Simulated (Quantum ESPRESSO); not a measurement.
# CaF2 (Fluorite): zone-centre phonons, part 2 of 4

Which modes does CaF2 (Fluorite) have at the zone centre?

Quantum ESPRESSO 7.5; DFT LDA, scalar-relativistic, plane waves, PseudoDojo norm-conserving pseudopotentials.

So far. Step 2 (A first look): A gap of 6.9 eV opens on this mesh, so the crystal is taken as an insulator; the start stands at -6.7 GPa. Step 4 (Self-consistent run for the response): The cell stands at -0.009 GPa, close enough for phonons.

## (5) Zone-centre response

At q = 0 one unit cell holds all displacements; symmetry groups them into irreducible representations that are solved one by one. The response to a field gives ε∞ and the Born charges, which polar modes need.

File ph.in:

```
phonons
&inputph
   prefix = 'x'
   outdir = './tmp'
   fildyn = 'g.dyn'
   tr2_ph = 1.0d-18
   epsil = .true.
/
0.000000000000 0.000000000000 0.000000000000
```

On the command line:

```sh
> OMP_NUM_THREADS=1 mpirun -n 4 ph.x -nk 4 -in ph.in > ph.out
```

Output:

```text
[banners, grids, parts of the stress and lines that vanish by symmetry left out]
[banner, memory and clock lines left out]
Program PHONON v.7.5

     ./tmp/x.save/

     IMPORTANT: XC functional enforced from input :
     Exchange-correlation= PW
                           (   1   4   0   0   0   0   0)
     Any further DFT definition will be discarded
     Please, verify this is what you really want

     G-vector sticks info

     Reading collected, re-writing distributed wavefunctions in ./tmp/

     Number and degeneracy of irreps per q-point
       N         xq(1)         xq(2)         xq(3)   N irreps
       1   0.000000000   0.000000000   0.000000000       3
        3   3   3

     Calculation of q =    0.0000000   0.0000000   0.0000000

     phonons

     bravais-lattice index     =            0
     lattice parameter (alat)  =       7.1094  a.u.
     unit-cell volume          =     254.0837 (a.u.)^3
     number of atoms/cell      =            3
     number of atomic types    =            2
     kinetic-energy cut-off    =      92.0000  Ry
     charge density cut-off    =     368.0000  Ry
     convergence threshold     =      1.0E-18
     beta                      =       0.7000
     number of iterations used =            4
     Exchange-correlation= PW
                           (   1   4   0   0   0   0   0)

     celldm(1)=    7.10936  celldm(2)=    0.00000  celldm(3)=    0.00000
     celldm(4)=    0.00000  celldm(5)=    0.00000  celldm(6)=    0.00000

     crystal axes: (cart. coord. in units of alat)
               a(1) = ( -0.7071  0.0000  0.7071 )
               a(2) = (  0.0000  0.7071  0.7071 )
               a(3) = ( -0.7071  0.7071  0.0000 )

     reciprocal axes: (cart. coord. in units 2 pi/alat)
               b(1) = ( -0.7071 -0.7071  0.7071 )
               b(2) = (  0.7071  0.7071  0.7071 )
               b(3) = ( -0.7071  0.7071 -0.7071 )

     Atoms inside the unit cell:

     Cartesian axes

     site n.  atom      mass           positions (alat units)
        1  Ca     40.0780   tau(    1) = (    0.00000    0.00000    0.00000  )
        2  F      18.9984   tau(    2) = (   -1.06066    1.06066    1.06066  )
        3  F      18.9984   tau(    3) = (   -0.35355    0.35355    0.35355  )

     Computing dynamical matrix for
                    q = (   0.0000000   0.0000000   0.0000000 )

     49 Sym.Ops. (with q -> -q+G )

     G cutoff =  471.1392  (  30395 G-vectors)     FFT grid: ( 45, 45, 45)
     number of k points=    29
                       cart. coord. in units 2pi/alat
        k(    1) = (   0.0000000   0.0000000   0.0000000), wk =   0.0039062
        k(    2) = (  -0.0883883   0.0883883  -0.0883883), wk =   0.0312500
        k(    3) = (  -0.1767767   0.1767767  -0.1767767), wk =   0.0312500
        [... further k-points left out ...]

     PseudoPot. # 1 for Ca read from file:
     ./pseudo/Ca.upf
     Pseudo is Norm-conserving + core correction, Zval = 10.0
     Using radial grid of 1724 points,  6 beta functions with:
                l(1) =   0
                l(2) =   0
                l(3) =   1
                l(4) =   1
                l(5) =   2
                l(6) =   2

     PseudoPot. # 2 for F  read from file:
     ./pseudo/F.upf
     Pseudo is Norm-conserving + core correction, Zval =  7.0
     Using radial grid of  824 points,  5 beta functions with:
                l(1) =   0
                l(2) =   0
                l(3) =   1
                l(4) =   1
                l(5) =   2

     Mode symmetry, O_h (m-3m)  point group:

     Electric field:
     Dielectric constant
     Born effective charges as d Force / d E

     Atomic displacements:
     There are    3 irreducible representations

     Representation     1      3 modes -  To be done

     Representation     2      3 modes -  To be done

     Representation     3      3 modes -  To be done

     Alpha used in Ewald sum =   2.8000

     Electric Fields Calculation

      iter #   1   av.it.:   6.8
      thresh= 1.000E-02 alpha_mix =  0.700 |ddv_scf|^2 =  2.110E-08

      iter #   2   av.it.:  13.2
      thresh= 1.452E-05 alpha_mix =  0.700 |ddv_scf|^2 =  2.921E-09

      iter #   3   av.it.:  12.7
      thresh= 5.405E-06 alpha_mix =  0.700 |ddv_scf|^2 =  4.221E-11

      iter #   4   av.it.:  13.1
      thresh= 6.497E-07 alpha_mix =  0.700 |ddv_scf|^2 =  8.182E-13

      iter #   5   av.it.:  12.5
      thresh= 9.046E-08 alpha_mix =  0.700 |ddv_scf|^2 =  1.549E-14

      iter #   6   av.it.:  12.9
      thresh= 1.245E-08 alpha_mix =  0.700 |ddv_scf|^2 =  3.287E-17

      iter #   7   av.it.:  12.4
      thresh= 5.733E-10 alpha_mix =  0.700 |ddv_scf|^2 =  1.498E-18

      iter #   8   av.it.:  12.6
      thresh= 1.224E-10 alpha_mix =  0.700 |ddv_scf|^2 =  8.367E-21

     End of electric fields calculation

          Dielectric constant in cartesian axis

          (       2.364581655       0.000000000       0.000000000 )
          (       0.000000000       2.364581655      -0.000000000 )
          (       0.000000000      -0.000000000       2.364581655 )

          Effective charges (d Force / dE) in cartesian axis without acoustic sum rule applied (asr)

           atom    1  Ca    Mean Z*:        2.38211
      Ex  (        2.38211        0.00000        0.00000 )
      Ey  (       -0.00000        2.38211       -0.00000 )
      Ez  (        0.00000       -0.00000        2.38211 )
           atom    2  F     Mean Z*:       -1.19095
      Ex  (       -1.19095       -0.00000       -0.00000 )
      Ey  (       -0.00000       -1.19095       -0.00000 )
      Ez  (       -0.00000       -0.00000       -1.19095 )
           atom    3  F     Mean Z*:       -1.19095
      Ex  (       -1.19095       -0.00000       -0.00000 )
      Ey  (       -0.00000       -1.19095        0.00000 )
      Ez  (       -0.00000        0.00000       -1.19095 )

          Effective charges Sum: Mean:        0.00020
              0.00020       -0.00000       -0.00000
             -0.00000        0.00020       -0.00000
             -0.00000       -0.00000        0.00020

          Effective charges (d Force / dE) in cartesian axis with asr applied:
           atom    1  Ca    Mean Z*:        2.38204
      E*x (        2.38204        0.00000        0.00000 )
      E*y (        0.00000        2.38204       -0.00000 )
      E*z (        0.00000       -0.00000        2.38204 )
           atom    2  F     Mean Z*:       -1.19102
      E*x (       -1.19102       -0.00000       -0.00000 )
      E*y (       -0.00000       -1.19102       -0.00000 )
      E*z (       -0.00000       -0.00000       -1.19102 )
           atom    3  F     Mean Z*:       -1.19102
      E*x (       -1.19102        0.00000        0.00000 )
      E*y (        0.00000       -1.19102        0.00000 )
      E*z (        0.00000        0.00000       -1.19102 )

     Representation #   1 modes #   1   2   3

     Self-consistent Calculation

      iter #   1   av.it.:   7.8
      thresh= 1.000E-02 alpha_mix =  0.700 |ddv_scf|^2 =  9.053E-07

      iter #   2   av.it.:  12.9
      thresh= 9.515E-05 alpha_mix =  0.700 |ddv_scf|^2 =  6.000E-09

      iter #   3   av.it.:  13.1
      thresh= 7.746E-06 alpha_mix =  0.700 |ddv_scf|^2 =  2.560E-11

      iter #   4   av.it.:  13.2
      thresh= 5.059E-07 alpha_mix =  0.700 |ddv_scf|^2 =  3.073E-13

      iter #   5   av.it.:  12.9
      thresh= 5.544E-08 alpha_mix =  0.700 |ddv_scf|^2 =  2.386E-16

      iter #   6   av.it.:  12.8
      thresh= 1.545E-09 alpha_mix =  0.700 |ddv_scf|^2 =  9.111E-18

[...]
End of self-consistent calculation

     Convergence has been achieved

     Representation #   2 modes #   4   5   6

     Self-consistent Calculation

[...]
End of self-consistent calculation

     Convergence has been achieved

     Representation #   3 modes #   7   8   9

     Self-consistent Calculation

      iter #   1   av.it.:   7.3
      thresh= 1.000E-02 alpha_mix =  0.700 |ddv_scf|^2 =  8.707E-07

      iter #   2   av.it.:  12.9
      thresh= 9.331E-05 alpha_mix =  0.700 |ddv_scf|^2 =  1.119E-07

      iter #   3   av.it.:  12.7
      thresh= 3.345E-05 alpha_mix =  0.700 |ddv_scf|^2 =  8.976E-10

      iter #   4   av.it.:  12.5
      thresh= 2.996E-06 alpha_mix =  0.700 |ddv_scf|^2 =  3.576E-12

      iter #   5   av.it.:  12.7
      thresh= 1.891E-07 alpha_mix =  0.700 |ddv_scf|^2 =  1.037E-14

      iter #   6   av.it.:  12.8
      thresh= 1.018E-08 alpha_mix =  0.700 |ddv_scf|^2 =  1.141E-16

      iter #   7   av.it.:  13.3
      thresh= 1.068E-09 alpha_mix =  0.700 |ddv_scf|^2 =  3.142E-19

     End of self-consistent calculation

     Convergence has been achieved

     Number of q in the star =    1
     List of q in the star:
          1   0.000000000   0.000000000   0.000000000

          Dielectric constant in cartesian axis

          (       2.364581655       0.000000000       0.000000000 )
          (       0.000000000       2.364581655      -0.000000000 )
          (       0.000000000      -0.000000000       2.364581655 )

          Effective charges (d Force / dE) in cartesian axis without acoustic sum rule applied (asr)

           atom    1  Ca    Mean Z*:        2.38211
      Ex  (        2.38211        0.00000        0.00000 )
      Ey  (       -0.00000        2.38211       -0.00000 )
      Ez  (        0.00000       -0.00000        2.38211 )
           atom    2  F     Mean Z*:       -1.19095
      Ex  (       -1.19095       -0.00000       -0.00000 )
      Ey  (       -0.00000       -1.19095       -0.00000 )
      Ez  (       -0.00000       -0.00000       -1.19095 )
           atom    3  F     Mean Z*:       -1.19095
      Ex  (       -1.19095       -0.00000       -0.00000 )
      Ey  (       -0.00000       -1.19095        0.00000 )
      Ez  (       -0.00000        0.00000       -1.19095 )

          Effective charges Sum: Mean:        0.00020
              0.00020       -0.00000       -0.00000
             -0.00000        0.00020       -0.00000
             -0.00000       -0.00000        0.00020

          Effective charges (d Force / dE) in cartesian axis with asr applied:
           atom    1  Ca    Mean Z*:        2.38204
      E*x (        2.38204        0.00000        0.00000 )
      E*y (        0.00000        2.38204       -0.00000 )
      E*z (        0.00000       -0.00000        2.38204 )
           atom    2  F     Mean Z*:       -1.19102
      E*x (       -1.19102       -0.00000       -0.00000 )
      E*y (       -0.00000       -1.19102       -0.00000 )
      E*z (       -0.00000       -0.00000       -1.19102 )
           atom    3  F     Mean Z*:       -1.19102
      E*x (       -1.19102        0.00000        0.00000 )
      E*y (        0.00000       -1.19102        0.00000 )
      E*z (        0.00000        0.00000       -1.19102 )

     Diagonalizing the dynamical matrix

     q = (    0.000000000   0.000000000   0.000000000 )

 **************************************************************************
     freq (    1) =      -0.083369 [THz] =      -2.780887 [cm-1]
     freq (    2) =      -0.083369 [THz] =      -2.780887 [cm-1]
     freq (    3) =      -0.083369 [THz] =      -2.780887 [cm-1]
     freq (    4) =       8.358694 [THz] =     278.816035 [cm-1]
     freq (    5) =       8.358694 [THz] =     278.816035 [cm-1]
     freq (    6) =       8.358694 [THz] =     278.816035 [cm-1]
     freq (    7) =      10.180014 [THz] =     339.568714 [cm-1]
     freq (    8) =      10.180014 [THz] =     339.568714 [cm-1]
     freq (    9) =      10.180014 [THz] =     339.568714 [cm-1]
 **************************************************************************

     Mode symmetry, O_h (m-3m)  point group:

     freq (   1-   3) =         -2.8  [cm-1]   --> T_1u G_15  G_4- I
     freq (   4-   6) =        278.8  [cm-1]   --> T_1u G_15  G_4- I
     freq (   7-   9) =        339.6  [cm-1]   --> T_2g G_25' G_5+ R
```

Run time: 4.6 min. Hardware: 4 MPI ranks of Arm Neoverse V1, shared host.

Read from the output:

| Property | Result |
| --- | --- |
| miss of the charge sum rule | 2.10e-4 e |
| largest acoustic frequency at the zone centre before the sum rule | -2.78 cm⁻¹ |
| highest optical zone-centre mode (no LO-TO term) | 339.6 cm⁻¹ |
| lowest optical zone-centre mode | 278.8 cm⁻¹ |
| mean high-frequency dielectric constant | 2.365 |
| largest Born charge in size (third of the trace) | 2.382 e |

Born charge (rows field, columns displacement), before the sum rule (e), principal values of the symmetric part by kind of site:

| atom | atoms with these values | low | middle | high | mean |
| --- | --- | --- | --- | --- | --- |
| Ca1 | 1 | 2.38 | 2.38 | 2.38 | 2.38 |
| F2 | 2 | -1.19 | -1.19 | -1.19 | -1.19 |

In full for F2:

```
-1.19  0.00  0.00
 0.00 -1.19  0.00
 0.00  0.00 -1.19
```

High-frequency dielectric tensor:

```
2.36 0.00 0.00
0.00 2.36 0.00
0.00 0.00 2.36
```

The acoustic modes at Γ come out as far as 2.8 cm⁻¹ from zero, where they should vanish, a small numerical error; the Born charges miss their sum rule by 2.1e-4 e, which is good.

## (6) Zone-centre analysis

A rigid shift of the crystal must cost nothing, but grids and finite bases break this; the acoustic sum rule is imposed before the matrix is diagonalised again. With Born charges the intensities follow, and the static dielectric tensor.

File dynmat.in:

```
&input
   fildyn = 'g.dyn'
   asr = 'simple'
   fileig = 'dynmat.eig'
   lperm = .true.
/
```

On the command line:

```sh
> dynmat.x -in dynmat.in > dynmat.out
```

Output:

```text
[banner, memory and clock lines left out]
Program DYNMAT v.7.5

     Reading Dynamical Matrix from file g.dyn
     ...Force constants read
     ...epsilon and Z* read
     A direction for q was not specified:TO-LO splitting will be absent

     Polarizability (A^3 units)
     multiply by 0.687351 for Clausius-Mossotti correction
         4.088554    0.000000    0.000000
         0.000000    4.088554   -0.000000
         0.000000   -0.000000    4.088554

     IR activities are in (D/A)^2/amu units

# mode   [cm-1]    [THz]      IR
    1     -0.00   -0.0000    0.0000
    2     -0.00   -0.0000    0.0000
    3     -0.00   -0.0000    0.0000
    4    278.83    8.3591    6.7116
    5    278.83    8.3591    6.7116
    6    278.83    8.3591    6.7116
    7    339.59   10.1806    0.0000
    8    339.59   10.1806    0.0000
    9    339.59   10.1806    0.0000

Electronic dielectric permittivity tensor (relative, adimensional)
         2.364582    0.000000    0.000000
         0.000000    2.364582   -0.000000
         0.000000   -0.000000    2.364582

 ... with zone-center polar mode contributions
         7.254689    0.000000    0.000000
         0.000000    7.254689    0.000000
         0.000000    0.000000    7.254689

[end of the log left out, with the tail of the file of modes that dynmat.x writes under the same name]
```

Elapsed: 0.46 s, on 1 thread.

Numbers from this step:

```
mean static dielectric constant : 7.255
```

Unit eigenvectors of the mass-weighted matrix after the sum rule; no LO-TO term. The modes at Γ (shares of kinetic energy by element, %):

| mode | frequency (cm⁻¹) | symmetry | Ca % | F % |
| --- | --- | --- | --- | --- |
| 1 | 0.0 | acoustic | 51 | 49 |
| 2 | 0.0 | acoustic | 51 | 49 |
| 3 | 0.0 | acoustic | 51 | 49 |
| 4 | 278.8 | T1u | 49 | 51 |
| 5 | 278.8 | T1u | 49 | 51 |
| 6 | 278.8 | T1u | 49 | 51 |
| 7 | 339.6 | T2g | 0 | 100 |
| 8 | 339.6 | T2g | 0 | 100 |
| 9 | 339.6 | T2g | 0 | 100 |

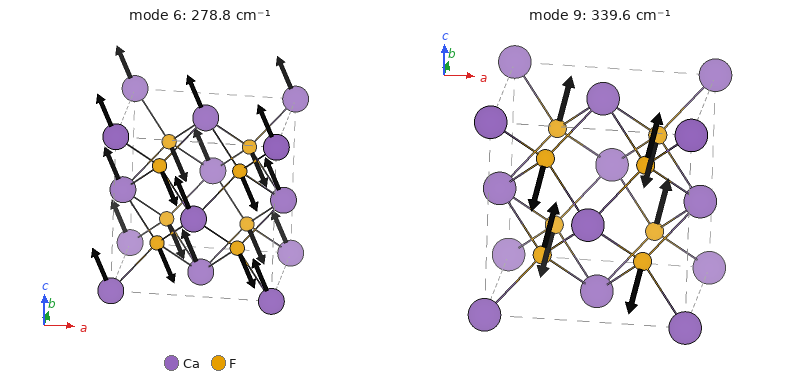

Displacement patterns of modes 6 and 9 at Γ; arrows are exaggerated. Some periodic images of atoms are drawn too.

Degenerate modes summed, no LO-TO term. Lines of the infrared spectrum (strongest = 100):

| position (cm⁻¹) | lines merged | label | IR intensity, relative |
| --- | --- | --- | --- |
| 279 | 3 | T1u | 100 |
| 340 | 3 | T2g | 0.0 |

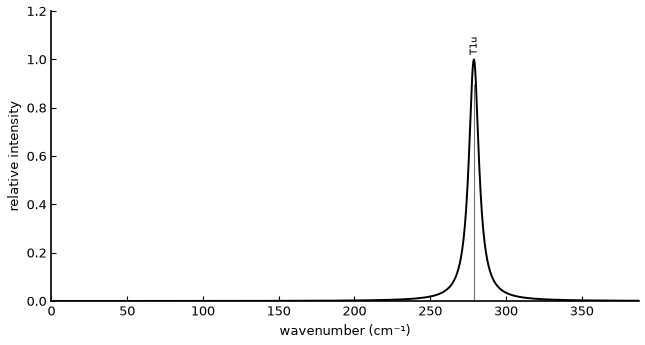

The infrared spectrum, broadened with Lorentzians of width 8 cm⁻¹; bars mark the lines.

Static dielectric tensor (ions relaxed, fixed cell):

```
7.25 0.00 0.00
0.00 7.25 0.00
0.00 0.00 7.25
```

The rule moves no optical mode by more than 0.1 cm⁻¹.

## (7) Modes along a direction of q (1 0 0)

A longitudinal polar mode sets up a macroscopic field that stiffens it; the term hangs on the direction from which q goes to zero.

File dynmat.in:

```
&input
   fildyn = 'g.dyn'
   asr = 'simple'
   fileig = 'dynmat.eig'
   q(1) = 1.0
   q(2) = 0.0
   q(3) = 0.0
/
```

On the command line:

```sh
> dynmat.x -in dynmat.in > dynmat.out
```

Output:

```text
[banner, memory and clock lines left out]
Program DYNMAT v.7.5

     Reading Dynamical Matrix from file g.dyn
     ...Force constants read
     ...epsilon and Z* read

     Polarizability (A^3 units)
     multiply by 0.687351 for Clausius-Mossotti correction
         4.088554    0.000000    0.000000
         0.000000    4.088554   -0.000000
         0.000000   -0.000000    4.088554

     IR activities are in (D/A)^2/amu units

# mode   [cm-1]    [THz]      IR
    1     -0.00   -0.0000    0.0000
    2     -0.00   -0.0000    0.0000
    3      0.00    0.0000    0.0000
    4    278.83    8.3591    6.7116
    5    278.83    8.3591    6.7116
    6    339.59   10.1806    0.0000
    7    339.59   10.1806    0.0000
    8    339.59   10.1806    0.0000
    9    488.40   14.6418    6.7116

[end of the log left out, with the tail of the file of modes that dynmat.x writes under the same name]
```

It took 0.46 s on 1 thread.

Numbers from this step:

- highest mode moved by the LO-TO term: 488.4 cm⁻¹

Zone-centre frequencies as printed; negative means imaginary. Modes:

| mode | frequency (cm⁻¹) |
| --- | --- |
| 1 | 0 |
| 2 | 0 |
| 3 | 0 |
| 4 | 278.8 |
| 5 | 278.8 |
| 6 | 339.6 |
| 7 | 339.6 |
| 8 | 339.6 |
| 9 | 488.4 |

The field moves one mode, from 279 to 488 cm⁻¹; the others stay.

## (8) Ground state, volume × 0.94

Bonds stiffen under compression, so frequencies follow the volume; the atoms are not relaxed anew.

File scf.in:

```
&control
   calculation = 'scf'
   prefix = 'x'
   outdir = './tmp'
   pseudo_dir = './pseudo'
   tprnfor = .true.
   tstress = .true.
/
&system
   ibrav = 0
   nat = 3
   ntyp = 2
   ecutwfc = 92.0
   occupations = 'fixed'
   nbnd = 14
/
&electrons
   conv_thr = 1.0d-12
   mixing_beta = 0.7
   electron_maxstep = 100
/
ATOMIC_SPECIES
 Ca     40.0780  Ca.upf
 F      18.9984  F.upf
CELL_PARAMETERS angstrom
    -2.605909483    0.000000000    2.605909483
     0.000000000    2.605909483    2.605909483
    -2.605909483    2.605909483    0.000000000
ATOMIC_POSITIONS crystal
 Ca     0.000000000   0.000000000   0.000000000
 F      0.750000000   0.750000000   0.750000000
 F      0.250000000   0.250000000   0.250000000
K_POINTS automatic
 8 8 8 0 0 0
```

On the command line:

```sh
> OMP_NUM_THREADS=1 mpirun -n 4 pw.x -nk 4 -in scf.in > scf.out
```

Output:

```text
[banners, grids, parts of the stress and lines that vanish by symmetry left out]
[banner, memory and clock lines left out]
Program PWSCF v.7.5

[...]
kinetic-energy cutoff     =      92.0000  Ry
     charge density cutoff     =     368.0000  Ry
     scf convergence threshold =      1.0E-12
[...]
Exchange-correlation= SLA  PW   NOGX NOGC
                           (   1   4   0   0   0   0   0)
[...]
48 Sym. Ops., with inversion, found
[...]
number of k points=    29
[...]
c_bands:  1 eigenvalues not converged
[...]
End of self-consistent calculation
[...]
highest occupied, lowest unoccupied level (ev):     4.4498   12.2746
!    total energy              =    -176.20233967 Ry
[...]
convergence has been achieved in  13 iterations
[...]
atom    1 type  1   force =     0.00000000    0.00000000    0.00000000
     atom    2 type  2   force =    -0.00000000   -0.00000000    0.00000000
     atom    3 type  2   force =     0.00000000    0.00000000    0.00000000
     Total force =     0.000000     Total SCF correction =     0.000000
[...]
total   stress  (Ry/bohr**3)                   (kbar)     P=       72.39
[...]
XML data file, charge density, pseudopotentials, collected wavefunctions
```

The job ended after 13 s (4 MPI ranks; 52 s of CPU time).

This step gave:

| Quantity | Value |
| --- | --- |
| volume per atom | 11.80 Å³ |
| pressure | 7.239 GPa |
| gap on the k-mesh | 7.825 eV |

[end of part 2 of 4]

[Host names and launcher messages were left out of these logs when they were recorded.]

[Logs are printed without paths, hosts, clocks, repeated set-up lines and the standing remarks that a program may print on its own settings, such as how far it seeks lower states.]

[Hosts, paths, dates, database ids (printed as entryN), source tags and the programs' standing remarks are cut or masked in the printed files.]
